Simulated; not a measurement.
# Single-point calculation, with input and output: TiAl

- system: TiAl (P4/mmm, 2 atoms in the cell)
- method: DFT PBE, scalar-relativistic, plane waves, PAW, no spin polarisation

The structure derives from an entry of the Crystallography Open Database. Figures and captions count atoms from 1; the log counts them from 0 in places.

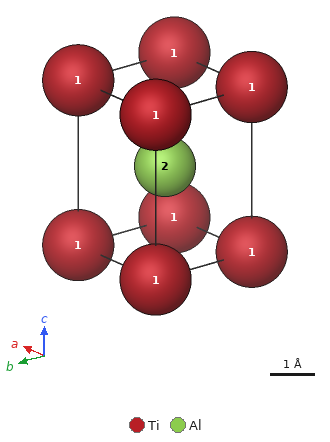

*The input geometry (spheres-only view of the cell of the calculation, seen at an oblique angle; atoms are numbered from 1 in the order of the input).*

Results in brief:

- outcome: converged
- space group (tolerance 0.01 Å): P4/mmm (123)
- electrons treated: 15
- free energy: −3037.9855 eV
- Fermi energy: 10.929 eV
- gap on the k-point mesh: none (metallic)
- pressure: −0.58 GPa
- largest force (length of the vector): under 0.001 eV/Å
- hardware: 2 threads of Arm Neoverse V2, 24 GiB of memory available, shared host
- peak memory: 0.27 GiB

The input:
```yaml
crystal:
  lattice:
    - [2.8373, 0.0, 0.0]
    - [0.0, 2.8373, 0.0]
    - [0.0, 0.0, 4.0591]
  atoms:
    - { symbol: Ti, position: [0.0, 0.0, 0.0] }
    - { symbol: Al, position: [0.5, 0.5, 0.5] }
basis:
  ecutwfc: 420
kpoints:
  mp_grid: { grid: [6, 6, 4] }
hamiltonian:
  xc: pbe
scf:
  occupations: { method: gaussian, width: 0.1 }
output:
  forces: true
  stress: true
  eigenvalues: true
```

Launched with:
```bash
dft run input.yaml --threads 2 --pin off --max-ram 5120MiB --backend cpu --events-out ev --progress --plain --runs-dir out
```

The program's output:
```
Engine: dft, aarch64-unknown-linux-gnu
Pseudopotentials: kind: paw
Pseudopotential: Ti, paw, valence charge 12, recommended cutoff 420 eV (normal), Ti.paw
Pseudopotential: Al, paw, valence charge 3, recommended cutoff 420 eV (normal), Al.paw
Functional definition: PBE
  parameter kappa = 0.804
  parameter beta = 0.06672455060314922
  exchange = pbe_x(kappa = kappa, mu = beta*pi^2/3)
  correlation = pbe_c(beta = beta)
Crystal: 2 atoms, lattice volume = 32.677 Å³
Basis set: ecut = 420 eV, 657 PW (Γ), exchange–correlation on 40×40×60 points (8 copies of the dense FFT grid, shifted against one another)
Bands: 12, of which v1, the nominal top of the filled ones, is band 8 counted from 1 (7 counted from 0)
Symmetry: 16 space group operations
Space group: P4/mmm (ITA 123), of the structure as read, at distance tolerance 3.2e-5 Å
k-points: 30 of 144
Non-local potential: Ti, projectors of the file, l = 0: 3, l = 1: 2, l = 2: 3, l = 3: 1
Non-local potential: Al, projectors of the file, l = 0: 2, l = 1: 2, l = 2: 1
PAW form: soft (Blöchl's): semilocal exchange-correlation on the pseudo side does not see the compensation charge
PAW one-centre angular grid: Ti, 590 points (default); XC on 64 Gauss nodes
PAW one-centre angular grid: Al, 110 points (default); XC on 64 Gauss nodes
Initial density: superposition of atomic densities (neutral atoms: chi_scale 0, normalization atom), corrected by the library's trained network
Initial wavefunctions: pseudopotential atomic-orbital guess
Functional: x = pbe(κ = 0.804, μ = 0.2195149727645171), c = pbe(β = 0.06672455060314922)
SCF iter   1: F=—  HF=-3037.985919 eV  |F-HF|=—  |Δ(HF+E_count)|=         —  Δρ=3.40e-3  dr2=2.01e-3  ethr=1.77e-3  ⟨swp⟩=5.0  Hψ=1825  notcnv=0
preconditioner: auto → none  [metal: Δε(μ)=0.099 eV  Ē_g=5.256 eV  σ=0.100 eV  W_gap=0.49  n_scr=6 (ndim 8)  ℏωp=17.2 eV  f_vac=0.000  D(μ)=1.60/eV (n_scr^D=14)  sad-step TF]
SCF iter   2: F=—  HF=-3037.985482 eV  |F-HF|=—  |Δ(HF+E_count)|=   4.38e-4  Δρ=1.82e-3  dr2=7.93e-4  ethr=1.34e-5  ⟨swp⟩=1.4  Hψ=626  notcnv=0
SCF iter   3: F=—  HF=-3037.985434 eV  |F-HF|=—  |Δ(HF+E_count)|=   4.76e-5  Δρ=2.24e-4  dr2=2.69e-5  ethr=5.29e-6  ⟨swp⟩=2.2  Hψ=493  notcnv=0
SCF iter   4: F=—  HF=-3037.985469 eV  |F-HF|=—  |Δ(HF+E_count)|=   3.47e-5  Δρ=6.22e-5  dr2=6.61e-7  ethr=1.79e-7  ⟨swp⟩=2.0  Hψ=444  notcnv=0
iter 5 did not close the SCF: its close was put off for the readings that it lacked (scf_convergence_deferred on its scf_iter line)
SCF iter   5: F=-3037.985469 eV  HF=-3037.985469 eV  |F-HF|=1.50e-8  |Δ(HF+E_count)|=   1.58e-7  Δρ=1.28e-5  dr2=3.83e-8  ethr=4.41e-9  ⟨swp⟩=2.5  Hψ=588  notcnv=0
SCF iter   6: F=-3037.985469 eV  HF=-3037.985469 eV  |F-HF|=1.09e-10  |Δ(HF+E_count)|=   4.49e-9  Δρ=1.45e-6  dr2=4.61e-10  ethr=2.55e-10  ⟨swp⟩=1.7  Hψ=1147  notcnv=0
SCF 1 converged in 6 iterations: F = -3037.985469 eV  dr2 = 4.61e-10
  greatest PAW one-centre occupation: 0.999 electrons in one spin orbital (limit 2), on the Ti atom at site 0 (counted from 0), in its partial waves of l = 0
SCF converged after 6 iterations
Free energy (F): -3037.985469 eV
Harris-Foulkes:  -3037.985469 eV  (|F-HF|=1.09e-10)
Internal energy: -3037.977700 eV  (E = F + TS)
E sigma→0 (E₀):  -3037.981585 eV
Entropy (-TS):   -0.007769 eV (-3.884 meV/atom)
Fermi energy:    10.929235 eV
--- Per-component energies (eV) ---
  E_band       = -166.779549
  E_kinetic    = 296.041610
  E_local      = -1077.465222  (includes V_loc(G=0)·N_el)
  E_nonlocal   = 18.975327
  E_hartree    = 461.118922
  E_xc         = -137.633294
  E_vxc        = -151.472096  (∫ρ·V_xc dr)
  E_paw        = -1515.434753  (= ΣΔE_a)
  E_vpaw       = -175.096977  (= ΣTr[D̂ρ^β])
  E_aug_tail   = 0.000119  (compensation charges beyond the density's cutoff)
  E_ewald      = -1083.580411
  E_smearing   = -0.007769  (= −TS)
  E_closure    = -0.000000  (closes the sum)
  Σ components = -3037.985469   (vs F -3037.985469, Δ=0.00e0)
--- Forces (eV/Å), atoms counted from 1 ---
  atom   1  Ti    -0.00000000     0.00000000     0.00000000
  atom   2  Al    -0.00000000    -0.00000000     0.00000000
  max |Σ_I F_I| component: 1.11e-31 eV/Å
--- Stress (GPa, compression-positive) ---
       -0.835559       0.000000       0.000000
        0.000000      -0.835559       0.000000
        0.000000       0.000000      -0.056737
  P = ⅓ Tr σ = -0.5760 GPa (-5.760 kbar)
--- Band table (eV; the first three rows and the last of 30) ---
  k-point 0: bands = ["-45.7950", "-22.1990", "-21.7630", "-21.7630", "1.9023", "9.0240", "10.0111", "10.5931", "12.9608", "12.9608", "14.0824", "17.0529"]
  k-point 1: bands = ["-45.7947", "-22.2075", "-21.7627", "-21.7627", "2.4549", "7.2946", "10.0948", "11.2093", "12.7718", "12.7718", "14.0895", "18.6810"]
  k-point 2: bands = ["-45.7944", "-22.2160", "-21.7624", "-21.7624", "3.3938", "5.6363", "10.1828", "11.5234", "12.6029", "12.6029", "14.0966", "18.7445"]
  k-point 29: bands = ["-45.6867", "-22.1517", "-22.1517", "-22.1045", "8.3668", "8.6171", "8.6171", "12.5890", "12.9581", "13.6058", "14.9628", "14.9790"]
```

Time and hardware: the PBE single point behind this (2 atoms in its input) needed 0.44 s of wall time on 2 threads of Arm Neoverse V2. The machine was shared, and the program was a development build.
